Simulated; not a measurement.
## Run report: LaGe₃Ru, geometry relaxation (part 1 of 2)

System: LaGe₃Ru (I4mm, 5 atoms in the cell).
Method: DFT PBEsol, scalar-relativistic, plane waves, PAW, no spin polarisation.

The structure derives from a Materials Project entry.

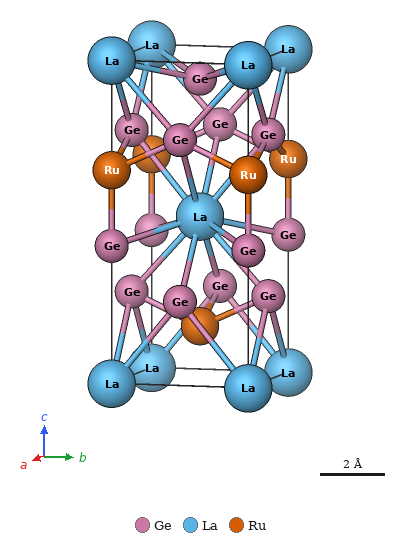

Figure 1. The structure as given in the input (ball-and-stick view of the cell 2 times as large as that of the calculation, set on its symmetry axes, seen slightly off an axis). An atom can appear more than once, as a periodic image.

**Summary**

| quantity | value |
| --- | --- |
| outcome | converged |
| space group (tolerance 0.01 Å) | I4mm (107) |
| electrons treated | 69 |
| free energy | −24741.6170 eV |
| Fermi energy | 13.666 eV |
| gap on the k-point mesh | none (metallic) |
| pressure | 0.00 GPa |
| final volume | 97.36 Å³ |
| largest force (length of the vector) at the end | 0.001 eV/Å |
| final cell | a = 5.924 Å, b = 5.924 Å, c = 5.924 Å, α = 136.47°, β = 136.47°, γ = 63.25° |
| hardware | 8 threads of Intel Xeon (Sapphire Rapids), 32 GiB of memory available, shared host |
| wall time | 35 s (CPU time 4.3 min) |
| peak memory | 0.88 GiB |

**The input**
```yaml
crystal:
  lattice:
    - [-2.2258248, 2.2258248, 5.08688805]
    - [2.2258248, -2.2258248, 5.08688805]
    - [2.2258248, 2.2258248, -5.08688805]
  atoms:
    - { symbol: Ge, position: [0.42501812, 0.42501812, 0.0] }
    - { symbol: Ge, position: [0.25921965, 0.75921965, 0.5] }
    - { symbol: Ge, position: [0.75921965, 0.25921965, 0.5] }
    - { symbol: La, position: [0.99840456, 0.99840456, 0.0] }
    - { symbol: Ru, position: [0.65913703, 0.65913703, 0.0] }
basis:
  ecutwfc: 420
kpoints:
  mp_grid: { grid: [10, 10, 10] }
hamiltonian:
  xc: pbesol
scf:
  occupations: { method: gaussian, width: 0.05 }
output:
  forces: true
  stress: true
  eigenvalues: true
relax:
  adjacent_minimum: "off"
  f_tol: 0.005
  max_steps: 80
  cell: { stress_tol: 0.05 }
```

Launched with:
```bash
dft run input.yaml --threads 8 --pin off --max-ram 14336MiB --backend cpu --events-out ev --progress --plain --runs-dir out
```

**Log**
```
Engine: dft, x86_64-unknown-linux-gnu
Pseudopotentials: kind: paw
Pseudopotential: Ge, paw, valence charge 14, recommended cutoff 420 eV (normal), Ge.paw
Pseudopotential: La, paw, valence charge 11, recommended cutoff 420 eV (normal), La.paw
Pseudopotential: Ru, paw, valence charge 16, recommended cutoff 420 eV (normal), Ru.paw
Functional definition: PBEsol
  exchange = pbesol_x
  correlation = pbesol_c
Crystal: 5 atoms, lattice volume = 100.808 Å³
Basis set: ecut = 420 eV, 1985 PW (Γ), exchange–correlation on 80×80×80 points (8 copies of the dense FFT grid, shifted against one another)
Bands: 42, of which v1, the nominal top of the filled ones, is band 35 counted from 1 (34 counted from 0)
Symmetry: 8 space group operations
Space group: I4mm (ITA 107), of the structure as read, at distance tolerance 4.7e-5 Å
k-points: 102 of 1000 (time reversal used)
Non-local potential: Ge, projectors of the file, l = 0: 2, l = 1: 2, l = 2: 3, l = 3: 1
Non-local potential: La, projectors of the file, l = 0: 3, l = 1: 2, l = 2: 2, l = 3: 3
Non-local potential: Ru, projectors of the file, l = 0: 3, l = 1: 2, l = 2: 2, l = 3: 1
PAW form: soft (Blöchl's): semilocal exchange-correlation on the pseudo side does not see the compensation charge
PAW frozen core: Ge, regenerated for the run's functional, and the local potential with it (the file was generated under x = pbe(κ = 0.804, μ = 0.2195149727645171), c = pbe(β = 0.06672455060314922))
PAW frozen core: La, regenerated for the run's functional, and the local potential with it (the file was generated under x = pbe(κ = 0.804, μ = 0.2195149727645171), c = pbe(β = 0.06672455060314922))
PAW frozen core: Ru, regenerated for the run's functional, and the local potential with it (the file was generated under x = pbe(κ = 0.804, μ = 0.2195149727645171), c = pbe(β = 0.06672455060314922))
PAW one-centre angular grid: Ge, 590 points (default); XC on 64 Gauss nodes
PAW one-centre angular grid: La, 590 points (default); XC on 64 Gauss nodes
PAW one-centre angular grid: Ru, 590 points (default); XC on 64 Gauss nodes
Initial density: superposition of atomic densities (neutral atoms: chi_scale 0, normalization atom), corrected by the library's trained network
Initial wavefunctions: pseudopotential atomic-orbital guess
Functional: x = pbesol(κ = 0.804, μ = 0.12345679012345678), c = pbesol(β = 0.046)
SCF iter   1: F=—  HF=-24741.582838 eV  |F-HF|=—  |Δ(HF+E_count)|=         —  Δρ=6.52e-3  dr2=6.18e-2  ethr=1.77e-3  ⟨swp⟩=5.5  Hψ=14095  notcnv=0
preconditioner: auto → Kerker (q_TF=auto, 2.561 Å⁻¹)  [metal: Δε(μ)=0.014 eV  Ē_g=17.275 eV  σ=0.050 eV  W_gap=0.16  n_scr=32 (ndim 8)  ℏωp=28.4 eV  f_vac=0.000  D(μ)=2.39/eV (n_scr^D=14)]
SCF iter   2: F=—  HF=-24741.577251 eV  |F-HF|=—  |Δ(HF+E_count)|=   5.59e-3  Δρ=2.62e-3  dr2=7.61e-3  ethr=8.96e-5  ⟨swp⟩=2.5  Hψ=7700  notcnv=0  defer=2
SCF iter   3: F=—  HF=-24741.576845 eV  |F-HF|=—  |Δ(HF+E_count)|=   4.06e-4  Δρ=8.67e-4  dr2=6.48e-4  ethr=1.10e-5  ⟨swp⟩=2.0  Hψ=5360  notcnv=0  defer=2
SCF iter   4: F=—  HF=-24741.576799 eV  |F-HF|=—  |Δ(HF+E_count)|=   4.63e-5  Δρ=3.43e-4  dr2=1.28e-4  ethr=9.39e-7  ⟨swp⟩=2.2  Hψ=7356  notcnv=0  defer=2
SCF iter   5: F=—  HF=-24741.576766 eV  |F-HF|=—  |Δ(HF+E_count)|=   3.23e-5  Δρ=8.80e-5  dr2=8.95e-6  ethr=1.85e-7  ⟨swp⟩=2.0  Hψ=7066  notcnv=0  defer=2
SCF iter   6: F=—  HF=-24741.576761 eV  |F-HF|=—  |Δ(HF+E_count)|=   5.67e-6  Δρ=2.32e-5  dr2=9.40e-7  ethr=1.30e-8  ⟨swp⟩=2.0  Hψ=7182  notcnv=0  defer=2
SCF iter   7: F=-24741.576760 eV  HF=-24741.576760 eV  |F-HF|=5.69e-8  |Δ(HF+E_count)|=   1.00e-7  Δρ=6.95e-6  dr2=7.21e-8  ethr=1.45e-10  ⟨swp⟩=8.1  Hψ=21387  notcnv=0
SCF 1 converged in 7 iterations: F = -24741.576760 eV  dr2 = 7.21e-8
  greatest PAW one-centre occupation: 0.999 electrons in one spin orbital (limit 2), on the Ru atom at site 4 (counted from 0), in its partial waves of l = 0
relax step   1: F+E_penalty+E_count = -24741.57676038 eV  Δ(F+E_penalty+E_count) = +0.000e0 eV  max|allowed force component| = 1.071e-1 eV/Å  Δτ_max = 0.0000 Å  P = -3.663 GPa  Ω = 100.808 Å³  (7 SCF iters, dr2 threshold 1.00e-7 eV, accepted)
Crystal: 5 atoms, lattice volume = 95.580 Å³
Basis set: ecut = 420 eV, 1889 PW (Γ), exchange–correlation on 80×80×80 points (8 copies of the dense FFT grid, shifted against one another)
Initial density: handed on by an earlier stage of this run
Initial wavefunctions: those handed on with the density
iter 1 solved again at ethr=1.07e-4 eV; its pass at ethr=3.10e-3 eV (dr2=7.39e-2 eV) is discarded
SCF iter   1: F=—  HF=-24741.617215 eV  |F-HF|=—  |Δ(HF+E_count)|=         —  Δρ=5.91e-3  dr2=7.50e-2  ethr=1.07e-4  ⟨swp⟩=2.0  Hψ=21268  notcnv=0
preconditioner: auto → Kerker (q_TF=auto, 2.584 Å⁻¹)  [metal: Δε(μ)=0.025 eV  Ē_g=17.425 eV  σ=0.050 eV  W_gap=0.27  n_scr=32 (ndim 8)  ℏωp=29.2 eV  f_vac=0.000  D(μ)=2.61/eV (n_scr^D=14)]
SCF iter   2: F=—  HF=-24741.608774 eV  |F-HF|=—  |Δ(HF+E_count)|=   8.44e-3  Δρ=2.41e-3  dr2=1.39e-2  ethr=1.07e-4  ⟨swp⟩=2.0  Hψ=5464  notcnv=0
SCF iter   3: F=—  HF=-24741.606484 eV  |F-HF|=—  |Δ(HF+E_count)|=   2.29e-3  Δρ=6.92e-4  dr2=1.28e-3  ethr=2.02e-5  ⟨swp⟩=2.0  Hψ=6723  notcnv=0
SCF iter   4: F=—  HF=-24741.606165 eV  |F-HF|=—  |Δ(HF+E_count)|=   3.20e-4  Δρ=1.82e-4  dr2=5.54e-5  ethr=1.86e-6  ⟨swp⟩=2.0  Hψ=6629  notcnv=0
SCF iter   5: F=—  HF=-24741.606142 eV  |F-HF|=—  |Δ(HF+E_count)|=   2.29e-5  Δρ=1.05e-4  dr2=1.53e-5  ethr=8.03e-8  ⟨swp⟩=2.1  Hψ=7413  notcnv=0
SCF iter   6: F=—  HF=-24741.606135 eV  |F-HF|=—  |Δ(HF+E_count)|=   7.08e-6  Δρ=3.23e-5  dr2=1.72e-6  ethr=2.21e-8  ⟨swp⟩=2.0  Hψ=7370  notcnv=0
SCF iter   7: F=-24741.606134 eV  HF=-24741.606134 eV  |F-HF|=2.62e-8  |Δ(HF+E_count)|=   3.58e-7  Δρ=7.31e-6  dr2=7.14e-8  ethr=7.25e-10  ⟨swp⟩=6.8  Hψ=18809  notcnv=0
SCF 2 converged in 7 iterations: F = -24741.606134 eV  dr2 = 7.14e-8
relax step   2: F+E_penalty+E_count = -24741.60613420 eV  Δ(F+E_penalty+E_count) = -2.937e-2 eV  max|allowed force component| = 5.516e-2 eV/Å  Δτ_max = 0.0149 Å  P = +2.088 GPa  Ω = 95.580 Å³  energy of the carried Pulay correction = +8.582e-4 eV  (7 SCF iters, dr2 threshold 5.00e-7 eV, accepted)
Crystal: 5 atoms, lattice volume = 97.459 Å³
Basis set: ecut = 420 eV, 1929 PW (Γ), exchange–correlation on 80×80×80 points (8 copies of the dense FFT grid, shifted against one another)
iter 1 solved again at ethr=1.42e-5 eV; its pass at ethr=3.10e-3 eV (dr2=9.77e-3 eV) is discarded
SCF iter   1: F=—  HF=-24741.619258 eV  |F-HF|=—  |Δ(HF+E_count)|=         —  Δρ=2.38e-3  dr2=1.27e-2  ethr=1.42e-5  ⟨swp⟩=2.0  Hψ=21105  notcnv=0
preconditioner: auto → Kerker (q_TF=auto, 2.576 Å⁻¹)  [metal: Δε(μ)=0.018 eV  Ē_g=17.475 eV  σ=0.050 eV  W_gap=0.20  n_scr=32 (ndim 8)  ℏωp=28.9 eV  f_vac=0.000  D(μ)=2.44/eV (n_scr^D=14)]
SCF iter   2: F=—  HF=-24741.617877 eV  |F-HF|=—  |Δ(HF+E_count)|=   1.38e-3  Δρ=9.77e-4  dr2=2.44e-3  ethr=1.42e-5  ⟨swp⟩=2.0  Hψ=4933  notcnv=0
SCF iter   3: F=—  HF=-24741.617509 eV  |F-HF|=—  |Δ(HF+E_count)|=   3.68e-4  Δρ=2.74e-4  dr2=1.93e-4  ethr=3.53e-6  ⟨swp⟩=2.0  Hψ=5092  notcnv=0
SCF iter   4: F=—  HF=-24741.617461 eV  |F-HF|=—  |Δ(HF+E_count)|=   4.86e-5  Δρ=7.19e-5  dr2=1.10e-5  ethr=2.80e-7  ⟨swp⟩=2.0  Hψ=5947  notcnv=0
SCF iter   5: F=—  HF=-24741.617459 eV  |F-HF|=—  |Δ(HF+E_count)|=   1.25e-6  Δρ=3.15e-5  dr2=1.32e-6  ethr=1.60e-8  ⟨swp⟩=2.0  Hψ=7429  notcnv=0
SCF iter   6: F=-24741.617458 eV  HF=-24741.617459 eV  |F-HF|=2.56e-7  |Δ(HF+E_count)|=   7.17e-7  Δρ=1.46e-5  dr2=2.96e-7  ethr=7.25e-10  ⟨swp⟩=7.1  Hψ=19040  notcnv=0
SCF 3 converged in 6 iterations: F = -24741.617458 eV  dr2 = 2.96e-7
relax step   3: F+E_penalty+E_count = -24741.61745828 eV  Δ(F+E_penalty+E_count) = -1.132e-2 eV  max|allowed force component| = 1.697e-2 eV/Å  Δτ_max = 0.0075 Å  P = -0.144 GPa  Ω = 97.459 Å³  energy of the carried Pulay correction = +5.446e-4 eV  (6 SCF iters, dr2 threshold 5.00e-7 eV, accepted)
Crystal: 5 atoms, lattice volume = 97.364 Å³
iter 1 solved again at ethr=2.06e-7 eV; its pass at ethr=3.10e-3 eV (dr2=1.42e-4 eV) is discarded
SCF iter   1: F=—  HF=-24741.617585 eV  |F-HF|=—  |Δ(HF+E_count)|=         —  Δρ=2.40e-4  dr2=1.47e-4  ethr=2.06e-7  ⟨swp⟩=2.0  Hψ=19524  notcnv=0
preconditioner: auto → Kerker (q_TF=auto, 2.576 Å⁻¹)  [metal: Δε(μ)=0.024 eV  Ē_g=17.447 eV  σ=0.050 eV  W_gap=0.26  n_scr=32 (ndim 8)  ℏωp=28.9 eV  f_vac=0.000  D(μ)=2.47/eV (n_scr^D=14)]
SCF iter   2: F=—  HF=-24741.617569 eV  |F-HF|=—  |Δ(HF+E_count)|=   1.66e-5  Δρ=1.16e-4  dr2=4.27e-5  ethr=2.06e-7  ⟨swp⟩=1.1  Hψ=4293  notcnv=0
SCF iter   3: F=—  HF=-24741.617554 eV  |F-HF|=—  |Δ(HF+E_count)|=   1.48e-5  Δρ=3.35e-5  dr2=4.28e-6  ethr=6.19e-8  ⟨swp⟩=2.0  Hψ=5268  notcnv=0
SCF iter   4: F=—  HF=-24741.617553 eV  |F-HF|=—  |Δ(HF+E_count)|=   1.16e-6  Δρ=1.16e-5  dr2=1.52e-7  ethr=6.20e-9  ⟨swp⟩=2.0  Hψ=6522  notcnv=0
iter 5 did not close the SCF: its close was put off for the readings that it lacked (scf_convergence_deferred on its scf_iter line)
SCF iter   5: F=-24741.617553 eV  HF=-24741.617553 eV  |F-HF|=4.71e-8  |Δ(HF+E_count)|=   6.83e-8  Δρ=6.13e-6  dr2=3.48e-8  ethr=2.20e-10  ⟨swp⟩=2.8  Hψ=7876  notcnv=0
SCF iter   6: F=-24741.617553 eV  HF=-24741.617553 eV  |F-HF|=1.17e-9  |Δ(HF+E_count)|=   1.84e-8  Δρ=1.81e-6  dr2=3.87e-9  ethr=5.05e-11  ⟨swp⟩=3.0  Hψ=17402  notcnv=0
SCF 4 converged in 6 iterations: F = -24741.617553 eV  dr2 = 3.87e-9
relax step   4: F+E_penalty+E_count = -24741.61755259 eV  Δ(F+E_penalty+E_count) = -9.431e-5 eV  max|allowed force component| = 5.811e-3 eV/Å  Δτ_max = 0.0025 Å  P = -0.014 GPa  Ω = 97.364 Å³  energy of the carried Pulay correction = +5.603e-4 eV  (6 SCF iters, dr2 threshold 7.38e-8 eV, accepted)
Crystal: 5 atoms, lattice volume = 97.357 Å³
iter 1 solved again at ethr=2.14e-8 eV; its pass at ethr=3.10e-3 eV (dr2=1.48e-5 eV) is discarded
SCF iter   1: F=—  HF=-24741.617552 eV  |F-HF|=—  |Δ(HF+E_count)|=         —  Δρ=1.08e-4  dr2=1.53e-5  ethr=2.14e-8  ⟨swp⟩=2.1  Hψ=16955  notcnv=0
preconditioner: auto → Kerker (q_TF=auto, 2.576 Å⁻¹)  [metal: Δε(μ)=0.021 eV  Ē_g=17.449 eV  σ=0.050 eV  W_gap=0.23  n_scr=32 (ndim 8)  ℏωp=28.9 eV  f_vac=0.000  D(μ)=2.46/eV (n_scr^D=14)]
SCF iter   2: F=—  HF=-24741.617546 eV  |F-HF|=—  |Δ(HF+E_count)|=   5.95e-6  Δρ=6.00e-5  dr2=5.08e-6  ethr=2.14e-8  ⟨swp⟩=1.0  Hψ=4286  notcnv=0
SCF iter   3: F=—  HF=-24741.617545 eV  |F-HF|=—  |Δ(HF+E_count)|=   8.68e-7  Δρ=9.85e-6  dr2=1.83e-7  ethr=7.37e-9  ⟨swp⟩=2.0  Hψ=6027  notcnv=0
SCF iter   4: F=—  HF=-24741.617545 eV  |F-HF|=—  |Δ(HF+E_count)|=   3.32e-8  Δρ=3.42e-6  dr2=1.98e-8  ethr=2.65e-10  ⟨swp⟩=2.0  Hψ=7254  notcnv=0
SCF iter   5: F=—  HF=-24741.617545 eV  |F-HF|=—  |Δ(HF+E_count)|=   5.92e-9  Δρ=1.90e-6  dr2=5.00e-9  ethr=2.86e-11  ⟨swp⟩=2.0  Hψ=7566  notcnv=0
SCF iter   6: F=-24741.617545 eV  HF=-24741.617545 eV  |F-HF|=5.64e-10  |Δ(HF+E_count)|=   2.18e-9  Δρ=8.06e-7  dr2=8.41e-10  ethr=3.06e-12  ⟨swp⟩=4.3  Hψ=15245  notcnv=0
SCF 5 converged in 6 iterations: F = -24741.617545 eV  dr2 = 8.41e-10
relax step   5: F+E_penalty+E_count = -24741.61754524 eV  Δ(F+E_penalty+E_count) = +7.347e-6 eV  max|allowed force component| = 1.013e-2 eV/Å  Δτ_max = 0.0013 Å  P = +0.017 GPa  Ω = 97.357 Å³  energy of the carried Pulay correction = +5.613e-4 eV  (6 SCF iters, dr2 threshold 2.11e-9 eV, rejected (line search))
Crystal: 5 atoms, lattice volume = 97.358 Å³
iter 1 solved again at ethr=1.13e-8 eV; its pass at ethr=3.10e-3 eV (dr2=7.79e-6 eV) is discarded
SCF iter   1: F=—  HF=-24741.617564 eV  |F-HF|=—  |Δ(HF+E_count)|=         —  Δρ=7.47e-5  dr2=8.10e-6  ethr=1.13e-8  ⟨swp⟩=2.0  Hψ=16320  notcnv=0
preconditioner: auto → Kerker (q_TF=auto, 2.576 Å⁻¹)  [metal: Δε(μ)=0.023 eV  Ē_g=17.450 eV  σ=0.050 eV  W_gap=0.25  n_scr=32 (ndim 8)  ℏωp=28.9 eV  f_vac=0.000  D(μ)=2.47/eV (n_scr^D=14)]
SCF iter   2: F=—  HF=-24741.617558 eV  |F-HF|=—  |Δ(HF+E_count)|=   6.03e-6  Δρ=4.14e-5  dr2=2.65e-6  ethr=1.13e-8  ⟨swp⟩=1.0  Hψ=4285  notcnv=0
SCF iter   3: F=—  HF=-24741.617559 eV  |F-HF|=—  |Δ(HF+E_count)|=   1.09e-6  Δρ=7.41e-6  dr2=1.11e-7  ethr=3.84e-9  ⟨swp⟩=2.0  Hψ=6960  notcnv=0
SCF iter   4: F=—  HF=-24741.617559 eV  |F-HF|=—  |Δ(HF+E_count)|=   1.96e-8  Δρ=2.66e-6  dr2=1.34e-8  ethr=1.61e-10  ⟨swp⟩=2.0  Hψ=6808  notcnv=0
SCF iter   5: F=—  HF=-24741.617559 eV  |F-HF|=—  |Δ(HF+E_count)|=   4.41e-9  Δρ=1.51e-6  dr2=3.32e-9  ethr=1.94e-11  ⟨swp⟩=2.0  Hψ=7252  notcnv=0
SCF iter   6: F=—  HF=-24741.617559 eV  |F-HF|=—  |Δ(HF+E_count)|=   1.38e-9  Δρ=6.55e-7  dr2=5.45e-10  ethr=4.81e-12  ⟨swp⟩=2.0  Hψ=7326  notcnv=0
SCF iter   7: F=-24741.617559 eV  HF=-24741.617559 eV  |F-HF|=1.46e-11  |Δ(HF+E_count)|=  1.24e-10  Δρ=1.65e-7  dr2=3.20e-11  ethr=1.00e-12  ⟨swp⟩=4.0  Hψ=19217  notcnv=0
SCF 6 converged in 7 iterations: F = -24741.617559 eV  dr2 = 3.20e-11
relax step   6: F+E_penalty+E_count = -24741.61755873 eV  Δ(F+E_penalty+E_count) = -6.145e-6 eV  max|allowed force component| = 6.984e-4 eV/Å  Δτ_max = 0.0006 Å  P = +0.001 GPa  Ω = 97.358 Å³  energy of the carried Pulay correction = +5.612e-4 eV  (7 SCF iters, accepted)
Initial wavefunctions: pseudopotential atomic-orbital guess (no wavefunctions were taken with the density)
iter 1 solved again at ethr=1.81e-7 eV; its pass at ethr=3.10e-3 eV (dr2=1.25e-4 eV) is discarded
```
